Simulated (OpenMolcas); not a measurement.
# Run report: Hf⁺, multiconfigurational calculation

Hf⁺. Computed at this level: state-averaged SS-CASPT2, IPEA shift 0.15, sigma1 shift 0.05 hartree, closed shells 5s 5p correlated, active space 3 electrons in the shells 5d 6s, basis ANO-RCC-VDZ, DKH2 scalar Hamiltonian, spin-orbit coupling by RASSI with atomic mean-field integrals (OpenMolcas).

## Summary

- outcome: converged; degenerate states are split by up to 328 cm⁻¹
- lowest level: 5d 6s² ²D₃/₂
- first excited level: 5d 6s² ²D₅/₂, 2,622 cm⁻¹ (measured: 3,051)
- energy of the lowest spin-free term: −15063.97778 hartree
- energy of the lowest spin-orbit level: −15063.98755 hartree
- CASPT2 correlation energy: −0.1839 hartree
- largest spread among components of a term: 328.0 cm⁻¹
- lowest reference weight: 0.930
- hardware: 1 thread of Intel Xeon @ 2.50GHz (Skylake/Cascade Lake), 64 GiB of memory available, shared host
- wall time: 7.8 s

## Remarks

The components of ²F, which symmetry makes degenerate, are split by 328 cm⁻¹ in CASPT2, and those of 4 more by over 50 cm⁻¹. This is an artefact; the levels of such states rest on averages and are uncertain by about as much. To bear in mind: single d shell misplaces d against s configurations; only configurations of the active space are included; spin-free states above about 25,000 cm⁻¹ are left out of the spin-orbit step.

## The input
```
&GATEWAY
Coord
1

Hf 0.0 0.0 0.0
Basis=ANO-RCC-VDZ
Group=XYZ
NoMove
AngMom=0.0 0.0 0.0
AMFI
&SEWARD
&RASSCF
FileOrb=start.orb
Symmetry=1
Spin=2
nActEl=3 0 0
Inactive=15 19
Ras2=6 0
CIRoot=29 29 1
SDav=70
CIMx=300
Iter=120 100
PrWF=0.3
OrbListing=Nothing
MaxOrb=0
Atom
>>> COPY $Project.JobIph JOB001
&RASSCF
FileOrb=start.orb
Symmetry=1
Spin=4
nActEl=3 0 0
Inactive=15 19
Ras2=6 0
CIRoot=20 20 1
SDav=20
CIMx=300
Iter=120 100
PrWF=0.3
OrbListing=Nothing
MaxOrb=0
Atom
CIOnly
>>> COPY $Project.JobIph JOB002
&RASSI
NrOfJobIphs=2 29 17
1 2 3 4 5 6 7 8 9 10 11 12 13 14 15 16 17 18 19 20 21 22 23 24 25 26 27
28 29
1 2 3 4 5 6 7 8 9 10 11 12 13 14 15 16 17
IphNames
JOB001
JOB002
EJob
SpinOrbit
DIPRint=1.0
SOCoupling=1000.0
Subsets=2
MEES
Property=10
'ANGMOM' 1 'ANGMOM' 2 'ANGMOM' 3 'MLTPL  1' 1 'MLTPL  1' 2 'MLTPL  1' 3
'AMFI' 1 'AMFI' 2 'AMFI' 3 'MLTPL  2' 6
SOProperty=3
'ANGMOM' 1 'ANGMOM' 2 'ANGMOM' 3
>>> COPY JOB001 $Project.JobIph
&CASPT2
Multistate=29 1 2 3 4 5 6 7 8 9 10 11 12 13 14 15 16 17 18 19 20 21 22
23 24 25 26 27 28 29
NoMult
Frozen=14 16
IPEA=0.15
Sig1=0.05
MaxIter=60
WThr=0.0 0.3 0.05
PrWF=0.5
NoMix
>>> COPY JOB002 $Project.JobIph
&CASPT2
Multistate=17 1 2 3 4 5 6 7 8 9 10 11 12 13 14 15 16 17
NoMult
Frozen=14 16
IPEA=0.15
Sig1=0.05
MaxIter=60
WThr=0.0 0.3 0.05
PrWF=0.5
NoMix
```

The file start.orb holds starting orbitals from an earlier step. A driver script formed the levels outside the program, from RASSI's spin-orbit matrix and the CASPT2 energies (for multi-state variants, the effective Hamiltonian), averaged over the components of each term or state. The log and the time are those of the CASPT2 step.

Run as:
```bash
OMP_NUM_THREADS=1 MOLCAS_MEM=2252 MOLCAS_PROJECT=a pymolcas a.inp > a.log  # once for each step of the input, in one work folder
```

## Log (extracts)
```
--- CASPT2 ---
Orbital specifications:
      -----------------------

      Symmetry species                           1   2
                                                ag  au
      Frozen orbitals                           14  16
      Inactive orbitals                          1   3
      Active orbitals                            6   0
      Secondary orbitals                         6  13
      Deleted orbitals                           0   0
      Number of basis functions                 27  32
Type of calculation                        SS-CASPT2
      Fock operator                              state-specific
      IPEA shift                                 0.15
      Real shift                                 0.00
      Imaginary shift                            0.00
      Sigma^1 regularizer                        0.05
      The input orbitals will be transformed to quasi-canonical
Reference energy:      -15063.7939290462
      E2 (Non-variational):      -0.1840141820
      Shift correction:          -0.0000017944
      E2 (Variational):          -0.1840159764
      Total energy:          -15063.9779450226
      Residual norm:              0.0000002598
      Reference weight:           0.94146
      Contributions to the CASPT2 correlation energy
      Active & Virtual Only:         -0.0173694484
      One Inactive Excited:          -0.0508517916
      Two Inactive Excited:          -0.1157929419
Reference energy:      -15063.7939290462
      E2 (Non-variational):      -0.1838343861
      Shift correction:          -0.0000018053
      E2 (Variational):          -0.1838361914
      Total energy:          -15063.9777652376
      Residual norm:              0.0000002597
      Reference weight:           0.94197
      Contributions to the CASPT2 correlation energy
      Active & Virtual Only:         -0.0171933509
      One Inactive Excited:          -0.0508483195
      Two Inactive Excited:          -0.1157927157
::    CASPT2 Root  1     Total energy: -15063.97794502
::    CASPT2 Root  2     Total energy: -15063.97776524
::    CASPT2 Root  3     Total energy: -15063.97749381
::    CASPT2 Root  4     Total energy: -15063.97776639
::    CASPT2 Root  5     Total energy: -15063.97795073
::    CASPT2 Root  6     Total energy: -15063.91384617
::    CASPT2 Root  7     Total energy: -15063.91470375
::    CASPT2 Root  8     Total energy: -15063.91385421
::    CASPT2 Root  9     Total energy: -15063.91533018
::    CASPT2 Root 10     Total energy: -15063.91426639
::    CASPT2 Root 11     Total energy: -15063.91526789
::    CASPT2 Root 12     Total energy: -15063.91534081
::    CASPT2 Root 13     Total energy: -15063.91239093
::    CASPT2 Root 14     Total energy: -15063.91239116
::    CASPT2 Root 15     Total energy: -15063.91239101
::    CASPT2 Root 16     Total energy: -15063.89948207
::    CASPT2 Root 17     Total energy: -15063.89942326
::    CASPT2 Root 18     Total energy: -15063.89995148
::    CASPT2 Root 19     Total energy: -15063.89953934
::    CASPT2 Root 20     Total energy: -15063.89946831
::    CASPT2 Root 21     Total energy: -15063.90010648
::    CASPT2 Root 22     Total energy: -15063.90010783
::    CASPT2 Root 23     Total energy: -15063.89904814
::    CASPT2 Root 24     Total energy: -15063.89900682
::    CASPT2 Root 25     Total energy: -15063.91366009
::    CASPT2 Root 26     Total energy: -15063.91362017
::    CASPT2 Root 27     Total energy: -15063.91368947
::    CASPT2 Root 28     Total energy: -15063.91372463
::    CASPT2 Root 29     Total energy: -15063.91371562
--- CASPT2 ---
Orbital specifications:
      -----------------------

      Symmetry species                           1   2
                                                ag  au
      Frozen orbitals                           14  16
      Inactive orbitals                          1   3
      Active orbitals                            6   0
      Secondary orbitals                         6  13
      Deleted orbitals                           0   0
      Number of basis functions                 27  32
Type of calculation                        SS-CASPT2
      Fock operator                              state-specific
      IPEA shift                                 0.15
      Real shift                                 0.00
      Imaginary shift                            0.00
      Sigma^1 regularizer                        0.05
      The input orbitals will be transformed to quasi-canonical
Reference energy:      -15063.7906413083
      E2 (Non-variational):      -0.1644187159
      Shift correction:          -0.0000000316
      E2 (Variational):          -0.1644187475
      Total energy:          -15063.9550600558
      Residual norm:              0.0000001388
      Reference weight:           0.96388
      Contributions to the CASPT2 correlation energy
      Active & Virtual Only:         -0.0048697545
      One Inactive Excited:          -0.0504420523
      Two Inactive Excited:          -0.1091069091
Reference energy:      -15063.7906413083
      E2 (Non-variational):      -0.1645646887
      Shift correction:          -0.0000000292
      E2 (Variational):          -0.1645647179
      Total energy:          -15063.9552060262
      Residual norm:              0.0000001586
      Reference weight:           0.96381
      Contributions to the CASPT2 correlation energy
      Active & Virtual Only:         -0.0048940017
      One Inactive Excited:          -0.0504873445
      Two Inactive Excited:          -0.1091833425
::    CASPT2 Root  1     Total energy: -15063.95506006
::    CASPT2 Root  2     Total energy: -15063.95520603
::    CASPT2 Root  3     Total energy: -15063.95480951
::    CASPT2 Root  4     Total energy: -15063.95429740
::    CASPT2 Root  5     Total energy: -15063.95420099
::    CASPT2 Root  6     Total energy: -15063.95531354
::    CASPT2 Root  7     Total energy: -15063.95554505
::    CASPT2 Root  8     Total energy: -15063.92339365
::    CASPT2 Root  9     Total energy: -15063.92339363
::    CASPT2 Root 10     Total energy: -15063.92339363
::    CASPT2 Root 11     Total energy: -15063.88251949
::    CASPT2 Root 12     Total energy: -15063.88121827
::    CASPT2 Root 13     Total energy: -15063.88246563
::    CASPT2 Root 14     Total energy: -15063.88229859
::    CASPT2 Root 15     Total energy: -15063.88242252
::    CASPT2 Root 16     Total energy: -15063.88131761
::    CASPT2 Root 17     Total energy: -15063.88210441
```

## Spin-orbit levels, grouped by J and assigned

```tsv
Configuration	Level	E (cm⁻¹)	LS purity (%)	Landé g
5d 6s²	²D₃/₂	0	92	0.773
5d 6s²	²D₅/₂	2,622	84	1.178
5d² 6s	⁴F₃/₂	4,137	90	0.439
5d² 6s	⁴F₅/₂	5,505	85	1.053
5d² 6s	⁴F₇/₂	6,983	98	1.237
5d² 6s	⁴F₉/₂	9,229	98	1.330
5d² 6s	⁴P₁/₂	12,800	99	2.649
5d² 6s	⁴P₃/₂	13,380	92	1.658
5d² 6s	J = 5/2 (even, mixed)	13,560	37	1.202
5d² 6s	J = 5/2 (even, mixed)	14,490	53	1.194
5d² 6s	²D₃/₂	14,770	56	1.036
5d² 6s	²P₁/₂	15,520	99	0.687
5d² 6s	²F₇/₂	16,990	80	1.094
5d² 6s	²D₅/₂	18,040	70	1.260
5d² 6s	²P₃/₂	18,380	62	1.135
5d² 6s	²G₉/₂	19,490	96	1.121
5d² 6s	²G₇/₂	19,620	78	0.947
```

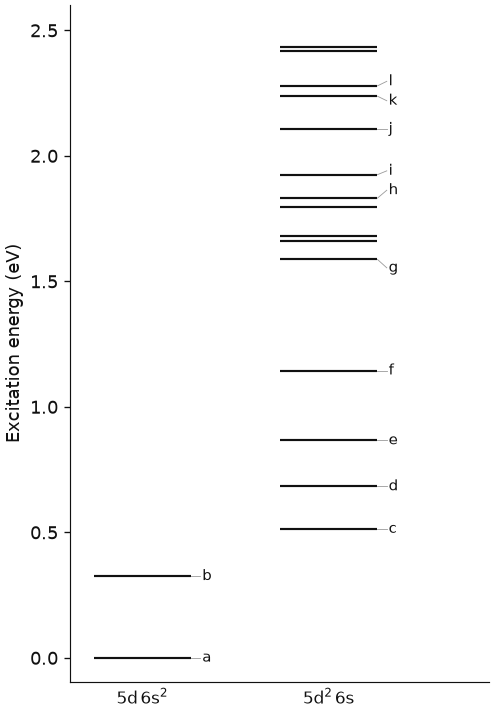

*The lowest computed levels of Hf II (Hf⁺), 12 of them lettered.*

a: 5d 6s² ²D₃/₂ at 0; b: 5d 6s² ²D₅/₂ at 0.325 eV; c: 5d² 6s ⁴F₃/₂ at 0.513 eV; d: 5d² 6s ⁴F₅/₂ at 0.683 eV; e: 5d² 6s ⁴F₇/₂ at 0.866 eV; f: 5d² 6s ⁴F₉/₂ at 1.14 eV; g: 5d² 6s ⁴P₁/₂ at 1.59 eV; h: 5d² 6s ²D₃/₂ at 1.83 eV; i: 5d² 6s ²P₁/₂ at 1.92 eV; j: 5d² 6s ²F₇/₂ at 2.11 eV; k: 5d² 6s ²D₅/₂ at 2.24 eV; l: 5d² 6s ²P₃/₂ at 2.28 eV.

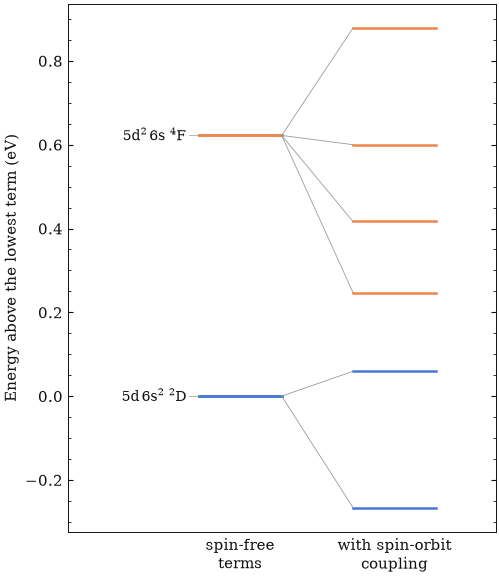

*Terms of Hf⁺ without and with spin-orbit coupling; the J values are left off.*

5d 6s² ²D (at 0) splits over 0.325 eV into J = 3/2, 5/2 from the bottom up (normal); 5d² 6s ⁴F (at 0.622 eV) splits over 0.631 eV into J = 3/2, 5/2, 7/2, 9/2 from the bottom up (normal). The ground level lies 0.266 eV below the lowest term.
